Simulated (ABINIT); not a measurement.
# Ranks, solvers and switches in ABINIT: MgF2 (Sellaite)

Wanted: parallel efficiency and the cost of each switch for one step on MgF2 (Sellaite).

Main program and level: ABINIT 10.8.3; PBE and many-body steps on it, plane waves.

## 1. The starting structure

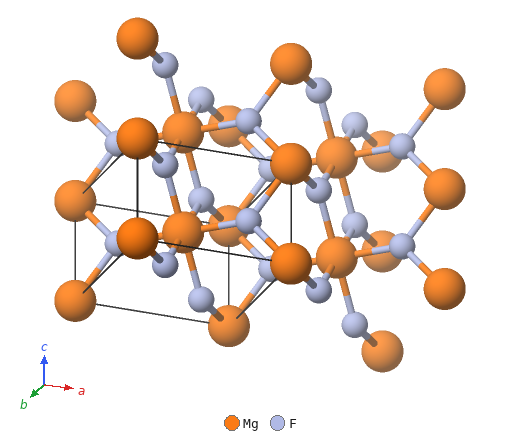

Start, viewed from a free direction; magnesium orange, fluorine light blue. 2×1×2 cells are drawn. Some periodic images of atoms are drawn too.

The cell and positions come from the Crystallography Open Database and are kept as given unless a step says otherwise.

## 2. Base

This step: ABINIT 10.8.3; DFT, PBE, plane waves, norm-conserving pseudopotentials.

The sums over transitions need many empty states on a uniform mesh; this step solves for them.

Contents of run.abi:

```
acell 3*1.0 Angstrom
rprim 
  4.625000000000 0.000000000000 0.000000000000
  0.000000000000 4.625000000000 0.000000000000
  0.000000000000 0.000000000000 3.052000000000
ntypat 2
znucl 12 9
natom 6
typat 1 1 2 2 2 2
xred 
  0.000000000000 0.000000000000 0.000000000000
  0.500000000000 0.500000000000 0.500000000000
  0.303000000000 0.303000000000 0.000000000000
  0.197000000000 0.803000000000 0.500000000000
  0.697000000000 0.697000000000 0.000000000000
  0.803000000000 0.197000000000 0.500000000000
pp_dirpath "pseudos"
pseudos "Mg.upf, F.upf"
ecut 38
ngkpt 4 4 4
nshiftk 1
shiftk 0 0 0
kptopt 1
chksymbreak 0
iscf -2
irdden 1
istwfk *1
nband 238
nbdbuf 20
tolwfr 1e-09
nstep 60
prtvol 0
indata_prefix "in"
outdata_prefix "out"
tmpdata_prefix "tmp"
```

Started as:

```console
$ OMP_NUM_THREADS=1 mpirun -n 56 abinit run.abi > log
```

Numbers of over 12 decimals in the logs are rounded to 6 here.

Output:

```text
.Version 10.8.3 of ABINIT. v10.8.2 released Aug 2026.

 Symmetries : space group P4_2/m n m (#136); Bravais tP (primitive tetrag.)
[... echo of the input left out ...]
== DATASET  1 ==================================================================
-   mpi_nproc: 56, omp_nthreads: 1 (-1 if OMP is not activated)
-    --> not optimal distribution: autoparal keyword recommended in input file <--

--- !DatasetInfo
iteration_state: {dtset: 1, }
dimensions: {natom: 6, nkpt: 18, mband: 238, nsppol: 1, nspinor: 1, nspden: 1, mpw: 4960, }
cutoff_energies: {ecut:  38.0, pawecutdg:  -1.0, }
electrons: {nelect:   4.80000000E+01, charge:   0.00000000E+00, occopt:   1.00000000E+00, tsmear:   1.00000000E-02, }

 Real(R)+Recip(G) space primitive vectors, cartesian coordinates (Bohr,Bohr^-1):
 R(1)=  8.7399833  0.0000000  0.0000000  G(1)=  0.1144167  0.0000000  0.0000000
 R(2)=  0.0000000  8.7399833  0.0000000  G(2)=  0.0000000  0.1144167  0.0000000
 R(3)=  0.0000000  0.0000000  5.7674441  G(3)=  0.0000000  0.0000000  0.1733870
 Unit cell volume ucvol=  4.4055954E+02 bohr^3
 Angles (23,13,12)=  9.00000000E+01  9.00000000E+01  9.00000000E+01 degrees

 getcut: wavevector=  0.0000  0.0000  0.0000  ngfft=  50  50  36
         ecut(hartree)=     38.000   => boxcut(ratio)=   2.06159

--- Pseudopotential description ------------------------------------------------
- Mg Generated using ONCVPSP code by D. R. Hamann
- 12.00000  10.00000  171031                  znucl, zion, pspdat
12 -101130 1 -1 1510                          pspcod,pspxc,lmax,lloc,mmax
     nproj     2     2     0
  pspatm : epsatm=    9.22893308
         --- l  ekb(1:nproj) -->
             0    2.250005   -0.808630
             1   -6.469357   -2.503313
 pspatm: atomic psp has been read  and splines computed

- F Generated using ONCVPSP code by D. R. Hamann
-  9.00000   7.00000  171031                  znucl, zion, pspdat
12 -101130 2 -1 832                           pspcod,pspxc,lmax,lloc,mmax
     nproj     2     2     1
  pspatm : epsatm=    4.87625608
         --- l  ekb(1:nproj) -->
             0    6.519403    1.070094
[...]
2   -2.441503
 pspatm: atomic psp has been read  and splines computed

--------------------------------------------------------------------------------

================================================================================
 prteigrs : about to open file out_EIG
 Non-SCF case, kpt    1 (  0.00000  0.00000  0.00000), residuals and eigenvalues=
  7.03E-11  7.38E-11  7.58E-11  5.42E-11  1.02E-10  8.63E-11  4.49E-11  5.05E-11
  1.26E-10  1.08E-10  1.99E-10  1.88E-10  8.52E-10  4.33E-10  4.28E-11  6.97E-10
  3.98E-11  4.51E-11  3.95E-11  6.13E-10  4.07E-11  4.45E-11  7.56E-10  3.27E-11
[...]
1.51E-04  3.76E-05  3.05E-05  1.90E-04  3.61E-03  3.12E-04
 -2.6028E+00 -2.6028E+00 -1.3826E+00 -1.3826E+00 -1.3815E+00 -1.3815E+00
 -1.3814E+00 -1.3813E+00 -7.5687E-01 -7.2649E-01 -7.2649E-01 -7.2411E-01
[...]
4.5274E+00  4.5331E+00  4.5332E+00  4.5645E+00  4.5843E+00  4.5906E+00
  4.6216E+00  4.6231E+00  4.6272E+00  4.6384E+00
 prteigrs : prtvol=0 or 1, do not print more k-points.

--- !ResultsGS
iteration_state: {dtset: 1, }
comment   : Summary of ground state results
lattice_vectors:
- [  8.7399833,   0.0000000,   0.0000000, ]
- [  0.0000000,   8.7399833,   0.0000000, ]
- [  0.0000000,   0.0000000,   5.7674441, ]
lattice_lengths: [   8.73998,    8.73998,    5.76744, ]
lattice_angles: [ 90.000,  90.000,  90.000, ] # degrees, (23, 13, 12)
lattice_volume:   4.4055954E+02
convergence: {deltae:  0.000E+00, res2:  0.000E+00, residm:  9.958E-10, diffor:  0.000E+00, }
etotal    :  -2.17847797E+02
entropy   :   0.00000000E+00
fermie    :   2.49386953E-03
cartesian_stress_tensor: null
pressure_GPa: null
xred      :
- [  0.0000E+00,   0.0000E+00,   0.0000E+00, Mg]
- [  5.0000E-01,   5.0000E-01,   5.0000E-01, Mg]
- [  3.0300E-01,   3.0300E-01,   0.0000E+00,  F]
- [  1.9700E-01,   8.0300E-01,   5.0000E-01,  F]
- [  6.9700E-01,   6.9700E-01,   0.0000E+00,  F]
- [  8.0300E-01,   1.9700E-01,   5.0000E-01,  F]
cartesian_forces: null
force_length_stats: {min: null, max: null, mean: null, }

 Integrated electronic density in atomic spheres:
 ------------------------------------------------
 Atom  Sphere_radius  Integrated_density
[...]
================================================================================

 ----iterations are completed or convergence reached----

 Mean square residual over all n,k,spin=   33.827E-11; max=  99.579E-11
 reduced coordinates (array xred) for    6 atoms
[...]
0.697000000000      0.697000000000      0.000000000000
       0.803000000000      0.197000000000      0.500000000000

 cartesian coordinates (angstrom) at end:
    1      0.000000     0.000000     0.000000
    2      2.312500     2.312500     1.526000
    3      1.401375     1.401375     0.000000
    4      0.911125     3.713875     1.526000
    5      3.223625     3.223625     0.000000
    6      3.713875     0.911125     1.526000
 length scales=  1.889726125908  1.889726125908  1.889726125908 bohr
              =  1.000000000000  1.000000000000  1.000000000000 angstroms
 prteigrs : about to open file out_EIG
 Eigenvalues (hartree) for nkpt=  18  k points:
 kpt#   1, nband=238, wtk=  0.01563, kpt=  0.0000  0.0000  0.0000 (reduced coord)
[...]
4.28623    4.28623    4.29939    4.38355    4.38355    4.39330    4.40432    4.44569
   4.50111    4.52050    4.52621    4.52622    4.52740    4.53314    4.53316    4.56446
   4.58431    4.59062    4.62157    4.62309    4.62721    4.63844
 prteigrs : prtvol=0 or 1, do not print more k-points.

== END DATASET(S) ==============================================================
================================================================================

 -outvars: echo values of variables after computation  --------
            nband         238
             nkpt          18
          spgroup         136
 [... the other variables as echoed above ...]

 Calculation completed.
```

The job ended after 82 s (56 MPI ranks of Arm Neoverse N1, host not shared; peak memory 3.9 GiB).

Numbers from this step:

```
gap                                                           : 7.152 eV
k of the valence top                                          : 0, 0, 0
k of the conduction bottom                                    : 0, 0, 0
least direct gap                                              : 7.152 eV
k points computed                                             : 18
lowest point of the top converged band, above the valence top : 113.2805 eV
```

On this mesh the gap is 7.152 eV.

The density comes from a self-consistent run that is not shown.

## 3. Ranks (8 × 1)

run.abi is that of step 2.

Started as:

```console
$ OMP_NUM_THREADS=1 mpirun -n 8 abinit run.abi > log
```

Output:

```text
.Version 10.8.3 of ABINIT. v10.8.2 released Aug 2026.

 Symmetries : space group P4_2/m n m (#136); Bravais tP (primitive tetrag.)
[... echo of the input left out ...]
== DATASET  1 ==================================================================
-   mpi_nproc: 8, omp_nthreads: 1 (-1 if OMP is not activated)

--- !DatasetInfo
iteration_state: {dtset: 1, }
dimensions: {natom: 6, nkpt: 18, mband: 238, nsppol: 1, nspinor: 1, nspden: 1, mpw: 4960, }
cutoff_energies: {ecut:  38.0, pawecutdg:  -1.0, }
[...]
4.28623    4.28623    4.29939    4.38355    4.38355    4.39330    4.40432    4.44569
   4.50111    4.52050    4.52621    4.52622    4.52740    4.53314    4.53316    4.56446
   4.58431    4.59062    4.62157    4.62309    4.62721    4.63844
 prteigrs : prtvol=0 or 1, do not print more k-points.

== END DATASET(S) ==============================================================
================================================================================

 -outvars: echo values of variables after computation  --------
            nband         238
             nkpt          18
          spgroup         136
 [... the other variables as echoed above ...]

 Calculation completed.
```

The job ended after 3.5 min (8 MPI ranks; peak memory 0.92 GiB; 28 min of CPU time).

This step gave:

```
gap                                                           : 7.152 eV
k of the valence top                                          : 0, 0, 0
k of the conduction bottom                                    : 0, 0, 0
least direct gap                                              : 7.152 eV
k points computed                                             : 18
lowest point of the top converged band, above the valence top : 113.2805 eV
```

On this mesh the gap is 7.152 eV.

## 4. Ranks (16 × 1)

run.abi is that of step 3.

Started as:

```console
$ OMP_NUM_THREADS=1 mpirun -n 16 abinit run.abi > log
```

Output:

```text
.Version 10.8.3 of ABINIT. v10.8.2 released Aug 2026.

 Symmetries : space group P4_2/m n m (#136); Bravais tP (primitive tetrag.)
[... echo of the input left out ...]
== DATASET  1 ==================================================================
-   mpi_nproc: 16, omp_nthreads: 1 (-1 if OMP is not activated)
-    --> not optimal distribution: autoparal keyword recommended in input file <--

--- !DatasetInfo
iteration_state: {dtset: 1, }
dimensions: {natom: 6, nkpt: 18, mband: 238, nsppol: 1, nspinor: 1, nspden: 1, mpw: 4960, }
[...]
4.28623    4.28623    4.29939    4.38355    4.38355    4.39330    4.40432    4.44569
   4.50111    4.52050    4.52621    4.52622    4.52740    4.53314    4.53316    4.56446
   4.58431    4.59062    4.62157    4.62309    4.62721    4.63844
 prteigrs : prtvol=0 or 1, do not print more k-points.

== END DATASET(S) ==============================================================
================================================================================

 -outvars: echo values of variables after computation  --------
            nband         238
             nkpt          18
          spgroup         136
 [... the other variables as echoed above ...]

 Calculation completed.
```

The job ended after 2.4 min (16 MPI ranks; peak memory 1.4 GiB; 39 min of CPU time).

This step gave:

| Quantity | Value |
| --- | --- |
| gap | 7.152 eV |
| k of the valence top | 0, 0, 0 |
| k of the conduction bottom | 0, 0, 0 |
| least direct gap | 7.152 eV |
| k points computed | 18 |
| lowest point of the top converged band, above the valence top | 113.2805 eV |

On this mesh the gap is 7.152 eV.

## 5. LOBPCG

Edit run.abi of step 4 so:

```diff
@@ -32,2 +32,7 @@
 prtvol 0
+wfoptalg 114
+paral_kgb 1
+np_spkpt 2
+npband 1
+npfft 1
 indata_prefix "in"
```

Started as:

```console
$ OMP_NUM_THREADS=1 mpirun -n 2 abinit run.abi > log
```

Output:

```text
.Version 10.8.3 of ABINIT. v10.8.2 released Aug 2026.

 Symmetries : space group P4_2/m n m (#136); Bravais tP (primitive tetrag.)
[... echo of the input left out ...]
== DATASET  1 ==================================================================
-   mpi_nproc: 2, omp_nthreads: 1 (-1 if OMP is not activated)

--- !DatasetInfo
iteration_state: {dtset: 1, }
dimensions: {natom: 6, nkpt: 18, mband: 238, nsppol: 1, nspinor: 1, nspden: 1, mpw: 4960, }
cutoff_energies: {ecut:  38.0, pawecutdg:  -1.0, }
[...]
4.28623    4.28623    4.29939    4.38355    4.38355    4.39330    4.40432    4.44569
   4.50111    4.52050    4.52621    4.52621    4.52738    4.53313    4.53313    4.56446
   4.58410    4.59058    4.62146    4.62155    4.62449    4.62633
 prteigrs : prtvol=0 or 1, do not print more k-points.

== END DATASET(S) ==============================================================
================================================================================

 -outvars: echo values of variables after computation  --------
            nband         238
             nkpt          18
          spgroup         136
 [... the other variables as echoed above ...]

 Calculation completed.
```

Run time: 16 min. Hardware: 2 MPI ranks; peak memory 0.9 GiB; 31 min of CPU time.

Numbers from this step:

- gap: 7.152 eV
- k of the valence top: 0, 0, 0
- k of the conduction bottom: 0, 0, 0
- least direct gap: 7.152 eV
- k points computed: 18
- lowest point of the top converged band, above the valence top: 113.2805 eV

On this mesh the gap is 7.152 eV.

## 6. Chebyshev filtering

Edit run.abi of step 5 so:

```diff
@@ -32,3 +32,3 @@
 prtvol 0
-wfoptalg 114
+wfoptalg 111
 paral_kgb 1
```

Output:

```text
.Version 10.8.3 of ABINIT. v10.8.2 released Aug 2026.

 Symmetries : space group P4_2/m n m (#136); Bravais tP (primitive tetrag.)
[... echo of the input left out ...]
== DATASET  1 ==================================================================
-   mpi_nproc: 2, omp_nthreads: 1 (-1 if OMP is not activated)

--- !DatasetInfo
iteration_state: {dtset: 1, }
dimensions: {natom: 6, nkpt: 18, mband: 238, nsppol: 1, nspinor: 1, nspden: 1, mpw: 4960, }
cutoff_energies: {ecut:  38.0, pawecutdg:  -1.0, }
[...]
4.28623    4.28623    4.29939    4.38355    4.38355    4.39330    4.40432    4.44569
   4.50111    4.52056    4.52623    4.52625    4.52748    4.53316    4.53347    4.56532
   4.58466    4.59394    4.62258    4.62559    4.62966    4.64463
 prteigrs : prtvol=0 or 1, do not print more k-points.

== END DATASET(S) ==============================================================
================================================================================

 -outvars: echo values of variables after computation  --------
            nband         238
             nkpt          18
          spgroup         136
 [... the other variables as echoed above ...]

 Calculation completed.
```

Run time: 16 min. Hardware: 2 MPI ranks; peak memory 0.75 GiB.

This step gave:

```
gap                                                           : 7.152 eV
k of the valence top                                          : 0, 0, 0
k of the conduction bottom                                    : 0, 0, 0
least direct gap                                              : 7.152 eV
k points computed                                             : 18
lowest point of the top converged band, above the valence top : 113.2805 eV
```

On this mesh the gap is 7.152 eV.

## 7. Line minimisations

Edit run.abi of step 6 so:

```diff
@@ -32,7 +32,3 @@
 prtvol 0
-wfoptalg 111
-paral_kgb 1
-np_spkpt 2
-npband 1
-npfft 1
+nline 8
 indata_prefix "in"
```

Started as:

```console
$ OMP_NUM_THREADS=1 mpirun -n 56 abinit run.abi > log
```

Output:

```text
.Version 10.8.3 of ABINIT. v10.8.2 released Aug 2026.

 Symmetries : space group P4_2/m n m (#136); Bravais tP (primitive tetrag.)
[... echo of the input left out ...]
== DATASET  1 ==================================================================
-   mpi_nproc: 56, omp_nthreads: 1 (-1 if OMP is not activated)
-    --> not optimal distribution: autoparal keyword recommended in input file <--

--- !DatasetInfo
iteration_state: {dtset: 1, }
dimensions: {natom: 6, nkpt: 18, mband: 238, nsppol: 1, nspinor: 1, nspden: 1, mpw: 4960, }
[...]
4.28623    4.28623    4.29939    4.38355    4.38355    4.39330    4.40432    4.44569
   4.50111    4.52050    4.52621    4.52621    4.52738    4.53313    4.53313    4.56445
   4.58409    4.59058    4.62148    4.62197    4.62280    4.62891
 prteigrs : prtvol=0 or 1, do not print more k-points.

== END DATASET(S) ==============================================================
================================================================================

 -outvars: echo values of variables after computation  --------
            nband         238
             nkpt          18
          spgroup         136
 [... the other variables as echoed above ...]

 Calculation completed.
```

Wall time 86 s (56 MPI ranks); peak memory 3.9 GiB.

This step gave:

```yaml
gap: 7.152 eV
k_of_the_valence_top: 0, 0, 0
k_of_the_conduction_bottom: 0, 0, 0
least_direct_gap: 7.152 eV
k_points_computed: 18
lowest_point_of_the_top_converged_band_above_the_valence_top: 113.2805 eV
```

On this mesh the gap is 7.152 eV.

(Continued in part 2 of 2.)

[Paths, hosts, dates, memory and timing lines, banners, echoed tables and standing remarks are left out of the program output.]

[Logs are printed without paths, hosts, clocks, repeated set-up lines and the standing remarks that a program may print on its own settings, such as how far it seeks lower states.]

[Runs of the session that timed out or met a known fault of the program may be left out.]

[Hosts, paths, dates, database ids (printed as entryN), source tags and the programs' standing remarks are cut or masked in the printed files.]

[G0W0 gaps are taken among the corrected bands and points alone; a level outside them can change the order at an edge.]

[Where the unnamed code stands beside ABINIT at settings called matched, ABINIT's density can come from a denser mesh and the files from another edition; pairs whose starting gaps differed by over 0.03 eV were left out, so agreement reads better than it is.]
